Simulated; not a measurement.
# ClH₃MoO₄: reading failed and doubtful runs

Aim: try 3 inputs for ClH₃MoO₄ as typed, read how each ends, and find what has to change.

Program: an electronic-structure code, Gaussian basis. Level of theory: the settings change from run to run. These are calculated values, not measurements.

## Step 1: The molecule

An earlier PBE0-D4 in a triple-zeta def2 set relaxation fixed the geometry. Mo takes a core potential in def2 sets; no spin-orbit term is included.

SMILES `[O]=[Mo]([OH])([OH])([OH])[Cl]`, 9 atoms, charge 0, spin multiplicity 1.

Atoms are counted from 1 here; the program's logs count them from 0.

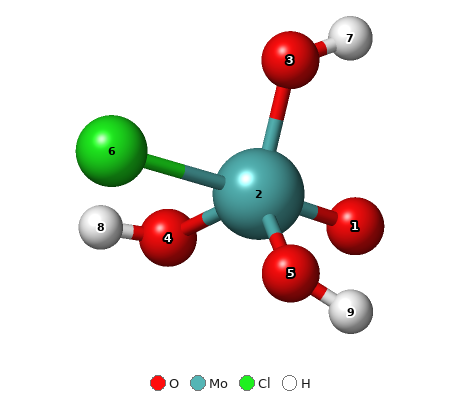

The structure; oxygen red, molybdenum teal, chlorine green, hydrogen white; atoms are numbered from 1 in the order of the file.

Coordinates:

| atom | x (Å) | y (Å) | z (Å) |
| --- | --- | --- | --- |
| O1 | 0.4391 | -1.0778 | 1.3582 |
| Mo2 | 0.0263 | -0.0896 | 0.0768 |
| O3 | 1.7671 | 0.2508 | -0.4838 |
| O4 | -0.9774 | -1.4303 | -0.7416 |
| O5 | -0.8129 | 1.2202 | 1.0973 |
| Cl6 | -0.6542 | 1.2241 | -1.8361 |
| H7 | 2.4864 | -0.1372 | 0.0269 |
| H8 | -1.3649 | -1.1118 | -1.5689 |
| H9 | -0.8211 | 1.1052 | 2.0541 |

## Step 2: Try 1

Input file in.yaml:

```yaml
crystal:
  periodic: [false, false, false]
  atoms:
    - {symbol: O, position_ang: [0.966130, -2.371089, 2.988009]}
    - {symbol: Mo, position_ang: [0.057887, -0.197141, 0.168930]}
    - {symbol: O, position_ang: [3.887730, 0.551704, -1.064423]}
    - {symbol: O, position_ang: [-2.150221, -3.146623, -1.631425]}
    - {symbol: O, position_ang: [-1.788459, 2.684513, 2.414017]}
    - {symbol: Cl, position_ang: [-1.439331, 2.692950, -4.039472]}
    - {symbol: H, position_ang: [5.470162, -0.301930, 0.059244]}
    - {symbol: H, position_ang: [-3.002729, -2.445867, -3.451538]}
    - {symbol: H, position_ang: [-1.806469, 2.431402, 4.519035]}
basis:
  gaussian: {orbitals: x2c-TZVPPall}
magnetization: {spin_polarized: true, initial_magnetization: 0}
hamiltonian: {xc: {name: rPW86-PBE}, dispersion: d3bj}
scf: {lower_state_search: full}
output: {forces: true}
```

Command:

```sh
$ dft run in.yaml --threads 4 --pin off --events-out ev --progress --plain --max-ram 11315MiB
```

The program printed:

```text
Functional definition: rPW86-PBE
  name "rPW86-PBE"
  cite "Murray, Lee & Langreth, J. Chem. Theory Comput. 5, 2754 (2009) doi:10.1021/ct900365q"
  cite "Perdew, Burke & Ernzerhof, Phys. Rev. Lett. 77, 3865 (1996) doi:10.1103/PhysRevLett.77.3865"
  parent pbe
  exchange = rpw86_x
  correlation = pbe_c
1609 factors; their error is unknown
mean field evaluation 1: about -130800.2769 eV, gradient 1.5e2 eV
mean field evaluation 2: about -124489.7071 eV, gradient 1.1e3 eV
mean field evaluation 4: about -127346.0648 eV, gradient 7.1e2 eV
mean field evaluation 8: about -130930.0002 eV, gradient 8.6e1 eV
mean field evaluation 16: about -130996.9179 eV, gradient 2.2e-1 eV
mean field evaluation 32: about -131004.1615 eV, gradient 2.3e-1 eV
Error: SIGTERM received: run cancelled behind 57 evaluations of the mean field
```

Run time: 91 s. Hardware: 4 threads of Intel Xeon 6975P-C, shared host.

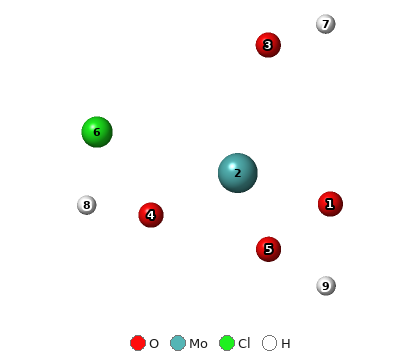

The geometry of this input.

**Diagnosis.** The run hit its time limit. The geometry is stretched to more than twice its size. The shortest distance is 2.12 Å (O3–H7), against 0.96 Å in the relaxed molecule. Cure: use the relaxed coordinates.

## Step 3: Try 2

Input file in.yaml:

```yaml
crystal:
  periodic: [false, false, false]
  atoms:
    - {symbol: O, position_ang: [0.519596, -1.143891, 1.523819]}
    - {symbol: Mo, position_ang: [-0.073169, 0.270868, 0.053617]}
    - {symbol: O, position_ang: [1.623183, 0.378647, -0.559947]}
    - {symbol: O, position_ang: [-0.791886, -1.398828, -0.831488]}
    - {symbol: O, position_ang: [-0.961645, 1.042138, 1.094201]}
    - {symbol: Cl, position_ang: [-0.873088, 1.215459, -2.149084]}
    - {symbol: H, position_ang: [2.483767, -0.297522, -0.076515]}
    - {symbol: H, position_ang: [-1.259716, -0.996995, -1.698225]}
    - {symbol: H, position_ang: [-0.609848, 0.851446, 2.312276]}
basis:
  gaussian: {orbitals: def2-SVPD}
hamiltonian: {xc: {name: M06-2X}}
```

Launched as before.

The program printed:

```text
Error: YAML parse error: error: line 15 column 19: hamiltonian.xc: no functional is named "M06-2X"; the names, which are not case-sensitive, are SVWN5, SPW92, PBE, PBE0, PBEsol, revPBE, revPBE0, RPBE, rPW86-PBE, HSE06, wPBEh, LC-wPBE, HISS, HF, BLYP, B3LYP, B3LYP5, BHLYP, CAM-B3LYP, r2SCAN, r2SCANh, r2SCAN0, r2SCAN50, B97, wB97, wB97X, wB97X-V, B97M-V, wB97M-V, B2PLYP, B2GP-PLYP, PBE0-DH, PBE-QIDH
  --> <input>:15:19
   |
13 | basis:
14 |   gaussian: {orbitals: def2-SVPD}
15 | hamiltonian: {xc: {name: M06-2X}}
   |                   ^ hamiltonian.xc: no functional is named "M06-2X"; the names, which are not case-sensitive, are SVWN5, SPW92, PBE, PBE0, PBEsol, revPBE, revPBE0, RPBE, rPW86-PBE, HSE06, wPBEh, LC-wPBE, HISS, HF, BLYP, B3LYP, B3LYP5, BHLYP, CAM-B3LYP, r2SCAN, r2SCANh, r2SCAN0, r2SCAN50, B97, wB97, wB97X, wB97X-V, B97M-V, wB97M-V, B2PLYP, B2GP-PLYP, PBE0-DH, PBE-QIDH
```

Run time: 0.05 s. Hardware: 4 threads of Intel Xeon 6975P-C, shared host.

What is wrong: Refused before any calculation. The method's name isn't one that the program takes here. Its coordinates are also moved off the relaxed structure (shortest distance 1.06 Å, against 0.96 Å), and have to be restored too. Cure: name a functional that the program knows.

## Step 4: Try 3

Input file in.yaml:

```yaml
crystal:
  periodic: [false, false, false]
  atoms:
    - {symbol: O, position_ang: [0.439150, -1.077768, 1.358186]}
    - {symbol: Mo, position_ang: [0.026312, -0.089610, 0.076786]}
    - {symbol: O, position_ang: [1.767150, 0.250775, -0.483829]}
    - {symbol: O, position_ang: [-0.977373, -1.430283, -0.741557]}
    - {symbol: O, position_ang: [-0.812936, 1.220233, 1.097281]}
    - {symbol: Cl, position_ang: [-0.654241, 1.224068, -1.836123]}
    - {symbol: H, position_ang: [2.486437, -0.137241, 0.026929]}
    - {symbol: H, position_ang: [-1.364877, -1.111758, -1.568881]}
    - {symbol: H, position_ang: [-0.821122, 1.105183, 2.054107]}
basis:
  gaussian: {orbitals: def2-TZVPD}
magnetization: {spin_polarized: true, initial_magnetization: 6}
hamiltonian: {xc: {name: PBE-QIDH}}
accuracy: high
output: {forces: true}
```

Same command.

The program printed:

```text
Functional definition: PBE-QIDH
  name "PBE-QIDH"
  cite "Brémond, Sancho-García, Pérez-Jiménez & Adamo, J. Chem. Phys. 141, 031101 (2014) doi:10.1063/1.4890314"
  cite "Perdew, Burke & Ernzerhof, Phys. Rev. Lett. 77, 3865 (1996) doi:10.1103/PhysRevLett.77.3865"
  parameter a = 3^(-1/3)
  parameter c = 1/3
  exchange = (1 - a)*pbe_x + a*exact_x
  correlation = (1 - c)*pbe_c + c*(mp2_os + mp2_ss)
4561 factors; integrals over basis functions are off by at most 6.4e-9 eV
mean field evaluation 1: about -22540.8835 eV, gradient 7.4e1 eV
mean field evaluation 2: about -22541.1733 eV, gradient 7.4e1 eV
mean field evaluation 4: about -22551.5018 eV, gradient 6.9e1 eV
mean field evaluation 8: about -22574.1103 eV, gradient 7.2e0 eV
mean field evaluation 16: about -22575.1256 eV, gradient 9.4e-1 eV
mean field evaluation 32: about -22575.3584 eV, gradient 2.5e-1 eV
mean field evaluation 64: about -22575.6255 eV, gradient 2.7e-1 eV
Error: SIGTERM received: run cancelled behind 92 evaluations of the mean field
```

Wall time 91 s (4 threads of Intel Xeon 6975P-C, shared host).

Diagnosis: Time ran out. The spin is set far too high for this molecule. It asks for 6 unpaired electrons; the ground state has 0. Fix: set initial_magnetization back to that of the ground state.

## Step 5: Summary

| try | level | ended | cause | time |
| --- | --- | --- | --- | --- |
| 1 | rPW86-PBE/x2c-TZVPPall | timeout | the geometry is stretched to more than twice its size | 91 s |
| 2 | M06-2X/def2-SVPD | refused | the method's name isn't one that the program takes here | 0.05 s |
| 3 | PBE-QIDH/def2-TZVPD | timeout | the spin is set far too high for this molecule | 91 s |

**Reading.** 2 timeout, 1 refused. A refusal costs next to no computing time.
